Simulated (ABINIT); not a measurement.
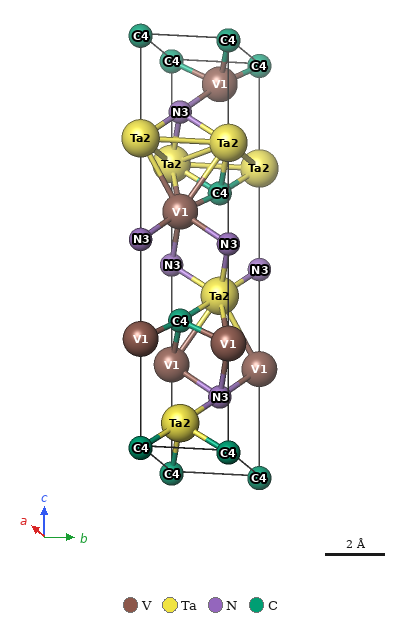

Fig. 1: The structure (ball-and-stick view of the cell 3 times as large as that of the calculation, set on its symmetry axes, seen at an oblique angle; atoms are numbered from 1 in the order of the input). An atom can appear more than once, as a periodic image.

# Hubbard response calculation, with input and output: TaVCN (part 1 of 4)

TaVCN (R3m, 4 atoms in the cell), computed with Kohn-Sham DFT of a periodic cell, LDA, DFT+U, JTH PAW LDA v2.0, spin-polarised (ABINIT 10.8.3).

The structure derives from a Materials Project entry.

The input:
```
ndtset 2

pp_dirpath "./"
pseudos "V.LDA_PW-JTH.xml, Ta.LDA_PW-JTH.xml, N.LDA_PW-JTH.xml, C.LDA_PW-JTH.xml"

acell 5.2824414847 5.2824414847 5.2824414847 Angstrom
rprim
     0.2905635355     0.1677569354     0.9420352660
    -0.2905635355     0.1677569354     0.9420352660
     0.0000000000    -0.3355138709     0.9420352660
ntypat 4
znucl 23 73 7 6
natom 4
typat 1 2 3 4
xred
   0.7409380000   0.7409380000   0.7409380000
   0.2541570000   0.2541570000   0.2541570000
   0.4994770000   0.4994770000   0.4994770000
   0.0054280000   0.0054280000   0.0054280000

ecut 707.496042 eV
pawecutdg 48.0

kptopt 2
ngkpt 5 5 5
nshiftk 1
shiftk 0.0 0.0 0.0

ixc 7

nband 22
occopt 3
tsmear 0.05 eV

nsppol 2
spinat
     0.0000000000     0.0000000000     2.0000000000
     0.0000000000     0.0000000000     0.0000000000
     0.0000000000     0.0000000000     0.0000000000
     0.0000000000     0.0000000000     0.0000000000
nsym 1

usepawu 1
lpawu 2 -1 -1 -1
upawu 4.0 0.0 0.0 0.0 eV
jpawu 0.0 0.0 0.0 0.0 eV
dmatpuopt 1

nstep 120
tolvrs 1.0e-9

prteig 0
prtebands 0
prtden 0
prtwf 0

irdwfk 1
macro_uj 4
pawujat 1
pawujv1 -0.1 eV
pawujv2 0.1 eV
```

File gs.abi:
```
pp_dirpath "./"
pseudos "V.LDA_PW-JTH.xml, Ta.LDA_PW-JTH.xml, N.LDA_PW-JTH.xml, C.LDA_PW-JTH.xml"

acell 5.2824414847 5.2824414847 5.2824414847 Angstrom
rprim
     0.2905635355     0.1677569354     0.9420352660
    -0.2905635355     0.1677569354     0.9420352660
     0.0000000000    -0.3355138709     0.9420352660
ntypat 4
znucl 23 73 7 6
natom 4
typat 1 2 3 4
xred
   0.7409380000   0.7409380000   0.7409380000
   0.2541570000   0.2541570000   0.2541570000
   0.4994770000   0.4994770000   0.4994770000
   0.0054280000   0.0054280000   0.0054280000

ecut 707.496042 eV
pawecutdg 48.0

kptopt 2
ngkpt 5 5 5
nshiftk 1
shiftk 0.0 0.0 0.0

ixc 7

nband 22
occopt 3
tsmear 0.05 eV

nsppol 2
spinat
     0.0000000000     0.0000000000     2.0000000000
     0.0000000000     0.0000000000     0.0000000000
     0.0000000000     0.0000000000     0.0000000000
     0.0000000000     0.0000000000     0.0000000000
nsym 1

usepawu 1
lpawu 2 -1 -1 -1
upawu 4.0 0.0 0.0 0.0 eV
jpawu 0.0 0.0 0.0 0.0 eV
dmatpuopt 1

nstep 120
tolvrs 1.0e-9

prteig 0
prtebands 0
prtden 0
```

Run as:
```bash
abinit gs.abi > log 2>&1
ln -s gso_WFK runi_DS1_WFK
ln -s gso_WFK runi_DS2_WFK
abinit run.abi > log 2>&1
lruj runo_DS1_LRUJ.nc runo_DS2_LRUJ.nc > lruj.log 2>&1
```

Log:
```
.Version 10.8.3 of ABINIT
 DATASET    1 : space group P1 (#  1); Bravais aP (primitive triclinic)
================================================================================
 Values of the parameters that define the memory need for DATASET  1.
     intxc =       0    ionmov =       0      iscf =      17    lmnmax =      18
     lnmax =       6     mgfft =      48  mpssoang =       3    mqgrid =    3001
     natom =       4  nloc_mem =       2    nspden =       2   nspinor =       1
    nsppol =       2      nsym =       1    n1xccc =       1    ntypat =       4
    occopt =       3   xclevel =       1
       mpw =        1756          nfft =      110592          nkpt =          63
 PAW method is used; the additional fine FFT grid is defined by:
   mgfftf=        64    nfftf =    262144
================================================================================
================================================================================

 DATASET    2 : space group P1 (#  1); Bravais aP (primitive triclinic)
================================================================================
 Values of the parameters that define the memory need for DATASET  2.
     intxc =       0    ionmov =       0      iscf =      17    lmnmax =      18
     lnmax =       6     mgfft =      48  mpssoang =       3    mqgrid =    3001
     natom =       4  nloc_mem =       2    nspden =       2   nspinor =       1
    nsppol =       2      nsym =       1    n1xccc =       1    ntypat =       4
    occopt =       3   xclevel =       1
       mpw =        1756          nfft =      110592          nkpt =          63
 PAW method is used; the additional fine FFT grid is defined by:
   mgfftf=        64    nfftf =    262144
================================================================================
================================================================================

--------------------------------------------------------------------------------
------------- Echo of variables that govern the present computation ------------
--------------------------------------------------------------------------------
 -outvars: echo values of preprocessed input variables --------
            acell      9.9823676822E+00  9.9823676822E+00  9.9823676822E+00 Bohr
              amu      5.09415000E+01  1.80947900E+02  1.40067400E+01
                       1.20110000E+01
         atvshift1      -0.00367   -0.00367   -0.00367   -0.00367   -0.00367
                         0.00367    0.00367    0.00367    0.00367    0.00367
                         0.00000    0.00000    0.00000    0.00000    0.00000
                         0.00000    0.00000    0.00000    0.00000    0.00000
                         0.00000    0.00000    0.00000    0.00000    0.00000
                         0.00000    0.00000    0.00000    0.00000    0.00000
                         0.00000    0.00000    0.00000    0.00000    0.00000
                         0.00000    0.00000    0.00000    0.00000    0.00000
         atvshift2       0.00367    0.00367    0.00367    0.00367    0.00367
                        -0.00367   -0.00367   -0.00367   -0.00367   -0.00367
                         0.00000    0.00000    0.00000    0.00000    0.00000
                         0.00000    0.00000    0.00000    0.00000    0.00000
                         0.00000    0.00000    0.00000    0.00000    0.00000
                         0.00000    0.00000    0.00000    0.00000    0.00000
                         0.00000    0.00000    0.00000    0.00000    0.00000
                         0.00000    0.00000    0.00000    0.00000    0.00000
           diemix      4.50000000E-01
        dmatpuopt           1
             ecut      2.60000000E+01 Hartree
           irdwfk           1
                       outvar_i_n : Printing only first  50 k-points.
              ixc           7
           jdtset        1    2
                       outvar_i_n : Printing only first  50 k-points.
           kptopt           2
         kptrlatt        5    0    0      0    5    0      0    0    5
          kptrlen      2.90051205E+01
            lpawu           2      -1      -1      -1
         macro_uj        4
            natom           4
            nband          22
        natvshift        5
           ndtset           2
            ngfft          48      48      48
          ngfftdg          64      64      64
             nkpt          63
           nspden           2
           nsppol           2
            nstep         120
             nsym           1
           ntypat           4
                       prtocc : prtvol=0, do not print more k-points.
                       1.000000  1.000000  1.000000  1.000000  1.000000  1.000000
                       1.000000  1.000000  1.000000  1.000000  1.000000  1.000000
                       1.000000  1.000000  1.000000  1.000000  1.000000  1.000000
                       0.000000  0.000000  0.000000  0.000000
                       1.000000  1.000000  1.000000  1.000000  1.000000  1.000000
                       1.000000  1.000000  1.000000  1.000000  1.000000  1.000000
                       1.000000  1.000000  1.000000  1.000000  1.000000  1.000000
                       0.000000  0.000000  0.000000  0.000000
                       1.000000  1.000000  1.000000  1.000000  1.000000  1.000000
                       1.000000  1.000000  1.000000  1.000000  1.000000  1.000000
                       1.000000  1.000000  1.000000  1.000000  1.000000  1.000000
                       0.000000  0.000000  0.000000  0.000000
                       1.000000  1.000000  1.000000  1.000000  1.000000  1.000000
                       1.000000  1.000000  1.000000  1.000000  1.000000  1.000000
                       1.000000  1.000000  1.000000  1.000000  1.000000  1.000000
                       0.000000  0.000000  0.000000  0.000000
                       1.000000  1.000000  1.000000  1.000000  1.000000  1.000000
                       1.000000  1.000000  1.000000  1.000000  1.000000  1.000000
                       1.000000  1.000000  1.000000  1.000000  1.000000  1.000000
                       0.000000  0.000000  0.000000  0.000000
                       1.000000  1.000000  1.000000  1.000000  1.000000  1.000000
                       1.000000  1.000000  1.000000  1.000000  1.000000  1.000000
                       1.000000  1.000000  1.000000  1.000000  1.000000  1.000000
                       0.000000  0.000000  0.000000  0.000000
                       1.000000  1.000000  1.000000  1.000000  1.000000  1.000000
                       1.000000  1.000000  1.000000  1.000000  1.000000  1.000000
                       1.000000  1.000000  1.000000  1.000000  1.000000  1.000000
                       0.000000  0.000000  0.000000  0.000000
                       1.000000  1.000000  1.000000  1.000000  1.000000  1.000000
                       1.000000  1.000000  1.000000  1.000000  1.000000  1.000000
                       1.000000  1.000000  1.000000  1.000000  1.000000  1.000000
                       0.000000  0.000000  0.000000  0.000000
                       1.000000  1.000000  1.000000  1.000000  1.000000  1.000000
                       1.000000  1.000000  1.000000  1.000000  1.000000  1.000000
                       1.000000  1.000000  1.000000  1.000000  1.000000  1.000000
                       0.000000  0.000000  0.000000  0.000000
                       1.000000  1.000000  1.000000  1.000000  1.000000  1.000000
                       1.000000  1.000000  1.000000  1.000000  1.000000  1.000000
                       1.000000  1.000000  1.000000  1.000000  1.000000  1.000000
                       0.000000  0.000000  0.000000  0.000000
                       1.000000  1.000000  1.000000  1.000000  1.000000  1.000000
                       1.000000  1.000000  1.000000  1.000000  1.000000  1.000000
                       1.000000  1.000000  1.000000  1.000000  1.000000  1.000000
                       0.000000  0.000000  0.000000  0.000000
                       1.000000  1.000000  1.000000  1.000000  1.000000  1.000000
                       1.000000  1.000000  1.000000  1.000000  1.000000  1.000000
                       1.000000  1.000000  1.000000  1.000000  1.000000  1.000000
                       0.000000  0.000000  0.000000  0.000000
                       1.000000  1.000000  1.000000  1.000000  1.000000  1.000000
                       1.000000  1.000000  1.000000  1.000000  1.000000  1.000000
                       1.000000  1.000000  1.000000  1.000000  1.000000  1.000000
                       0.000000  0.000000  0.000000  0.000000
                       1.000000  1.000000  1.000000  1.000000  1.000000  1.000000
                       1.000000  1.000000  1.000000  1.000000  1.000000  1.000000
                       1.000000  1.000000  1.000000  1.000000  1.000000  0.000000
                       0.000000  0.000000  0.000000  0.000000
                       1.000000  1.000000  1.000000  1.000000  1.000000  1.000000
                       1.000000  1.000000  1.000000  1.000000  1.000000  1.000000
                       1.000000  1.000000  1.000000  1.000000  1.000000  0.000000
                       0.000000  0.000000  0.000000  0.000000
                       1.000000  1.000000  1.000000  1.000000  1.000000  1.000000
                       1.000000  1.000000  1.000000  1.000000  1.000000  1.000000
                       1.000000  1.000000  1.000000  1.000000  1.000000  0.000000
                       0.000000  0.000000  0.000000  0.000000
                       1.000000  1.000000  1.000000  1.000000  1.000000  1.000000
                       1.000000  1.000000  1.000000  1.000000  1.000000  1.000000
                       1.000000  1.000000  1.000000  1.000000  1.000000  0.000000
                       0.000000  0.000000  0.000000  0.000000
                       1.000000  1.000000  1.000000  1.000000  1.000000  1.000000
                       1.000000  1.000000  1.000000  1.000000  1.000000  1.000000
                       1.000000  1.000000  1.000000  1.000000  1.000000  0.000000
                       0.000000  0.000000  0.000000  0.000000
                       1.000000  1.000000  1.000000  1.000000  1.000000  1.000000
                       1.000000  1.000000  1.000000  1.000000  1.000000  1.000000
                       1.000000  1.000000  1.000000  1.000000  1.000000  0.000000
                       0.000000  0.000000  0.000000  0.000000
                       1.000000  1.000000  1.000000  1.000000  1.000000  1.000000
                       1.000000  1.000000  1.000000  1.000000  1.000000  1.000000
                       1.000000  1.000000  1.000000  1.000000  1.000000  0.000000
                       0.000000  0.000000  0.000000  0.000000
                       1.000000  1.000000  1.000000  1.000000  1.000000  1.000000
                       1.000000  1.000000  1.000000  1.000000  1.000000  1.000000
                       1.000000  1.000000  1.000000  1.000000  1.000000  0.000000
                       0.000000  0.000000  0.000000  0.000000
                       1.000000  1.000000  1.000000  1.000000  1.000000  1.000000
                       1.000000  1.000000  1.000000  1.000000  1.000000  1.000000
                       1.000000  1.000000  1.000000  1.000000  1.000000  0.000000
                       0.000000  0.000000  0.000000  0.000000
                       1.000000  1.000000  1.000000  1.000000  1.000000  1.000000
                       1.000000  1.000000  1.000000  1.000000  1.000000  1.000000
                       1.000000  1.000000  1.000000  1.000000  1.000000  0.000000
                       0.000000  0.000000  0.000000  0.000000
                       1.000000  1.000000  1.000000  1.000000  1.000000  1.000000
                       1.000000  1.000000  1.000000  1.000000  1.000000  1.000000
                       1.000000  1.000000  1.000000  1.000000  1.000000  0.000000
                       0.000000  0.000000  0.000000  0.000000
                       1.000000  1.000000  1.000000  1.000000  1.000000  1.000000
                       1.000000  1.000000  1.000000  1.000000  1.000000  1.000000
                       1.000000  1.000000  1.000000  1.000000  1.000000  0.000000
                       0.000000  0.000000  0.000000  0.000000
                       1.000000  1.000000  1.000000  1.000000  1.000000  1.000000
                       1.000000  1.000000  1.000000  1.000000  1.000000  1.000000
                       1.000000  1.000000  1.000000  1.000000  1.000000  0.000000
                       0.000000  0.000000  0.000000  0.000000
                       1.000000  1.000000  1.000000  1.000000  1.000000  1.000000
                       1.000000  1.000000  1.000000  1.000000  1.000000  1.000000
                       1.000000  1.000000  1.000000  1.000000  1.000000  0.000000
                       0.000000  0.000000  0.000000  0.000000
                       1.000000  1.000000  1.000000  1.000000  1.000000  1.000000
                       1.000000  1.000000  1.000000  1.000000  1.000000  1.000000
                       1.000000  1.000000  1.000000  1.000000  1.000000  0.000000
                       0.000000  0.000000  0.000000  0.000000
                       1.000000  1.000000  1.000000  1.000000  1.000000  1.000000
                       1.000000  1.000000  1.000000  1.000000  1.000000  1.000000
                       1.000000  1.000000  1.000000  1.000000  1.000000  0.000000
                       0.000000  0.000000  0.000000  0.000000
                       1.000000  1.000000  1.000000  1.000000  1.000000  1.000000
                       1.000000  1.000000  1.000000  1.000000  1.000000  1.000000
                       1.000000  1.000000  1.000000  1.000000  1.000000  0.000000
                       0.000000  0.000000  0.000000  0.000000
                       1.000000  1.000000  1.000000  1.000000  1.000000  1.000000
                       1.000000  1.000000  1.000000  1.000000  1.000000  1.000000
                       1.000000  1.000000  1.000000  1.000000  1.000000  0.000000
                       0.000000  0.000000  0.000000  0.000000
                       1.000000  1.000000  1.000000  1.000000  1.000000  1.000000
                       1.000000  1.000000  1.000000  1.000000  1.000000  1.000000
                       1.000000  1.000000  1.000000  1.000000  1.000000  0.000000
                       0.000000  0.000000  0.000000  0.000000
                       1.000000  1.000000  1.000000  1.000000  1.000000  1.000000
                       1.000000  1.000000  1.000000  1.000000  1.000000  1.000000
                       1.000000  1.000000  1.000000  1.000000  1.000000  0.000000
                       0.000000  0.000000  0.000000  0.000000
                       1.000000  1.000000  1.000000  1.000000  1.000000  1.000000
                       1.000000  1.000000  1.000000  1.000000  1.000000  1.000000
                       1.000000  1.000000  1.000000  1.000000  1.000000  0.000000
                       0.000000  0.000000  0.000000  0.000000
                       1.000000  1.000000  1.000000  1.000000  1.000000  1.000000
                       1.000000  1.000000  1.000000  1.000000  1.000000  1.000000
                       1.000000  1.000000  1.000000  1.000000  1.000000  0.000000
                       0.000000  0.000000  0.000000  0.000000
                       1.000000  1.000000  1.000000  1.000000  1.000000  1.000000
                       1.000000  1.000000  1.000000  1.000000  1.000000  1.000000
                       1.000000  1.000000  1.000000  1.000000  1.000000  0.000000
                       0.000000  0.000000  0.000000  0.000000
                       1.000000  1.000000  1.000000  1.000000  1.000000  1.000000
                       1.000000  1.000000  1.000000  1.000000  1.000000  1.000000
                       1.000000  1.000000  1.000000  1.000000  1.000000  0.000000
                       0.000000  0.000000  0.000000  0.000000
                       1.000000  1.000000  1.000000  1.000000  1.000000  1.000000
                       1.000000  1.000000  1.000000  1.000000  1.000000  1.000000
                       1.000000  1.000000  1.000000  1.000000  1.000000  0.000000
                       0.000000  0.000000  0.000000  0.000000
                       1.000000  1.000000  1.000000  1.000000  1.000000  1.000000
                       1.000000  1.000000  1.000000  1.000000  1.000000  1.000000
                       1.000000  1.000000  1.000000  1.000000  1.000000  0.000000
                       0.000000  0.000000  0.000000  0.000000
                       1.000000  1.000000  1.000000  1.000000  1.000000  1.000000
                       1.000000  1.000000  1.000000  1.000000  1.000000  1.000000
                       1.000000  1.000000  1.000000  1.000000  1.000000  0.000000
                       0.000000  0.000000  0.000000  0.000000
                       1.000000  1.000000  1.000000  1.000000  1.000000  1.000000
                       1.000000  1.000000  1.000000  1.000000  1.000000  1.000000
                       1.000000  1.000000  1.000000  1.000000  1.000000  0.000000
                       0.000000  0.000000  0.000000  0.000000
                       1.000000  1.000000  1.000000  1.000000  1.000000  1.000000
                       1.000000  1.000000  1.000000  1.000000  1.000000  1.000000
                       1.000000  1.000000  1.000000  1.000000  1.000000  0.000000
                       0.000000  0.000000  0.000000  0.000000
                       1.000000  1.000000  1.000000  1.000000  1.000000  1.000000
                       1.000000  1.000000  1.000000  1.000000  1.000000  1.000000
```

Run time: the ABINIT run behind this (4 atoms in its input) took 43 min of wall time on one thread of Arm Neoverse V1. The host was shared, so the time is rough.
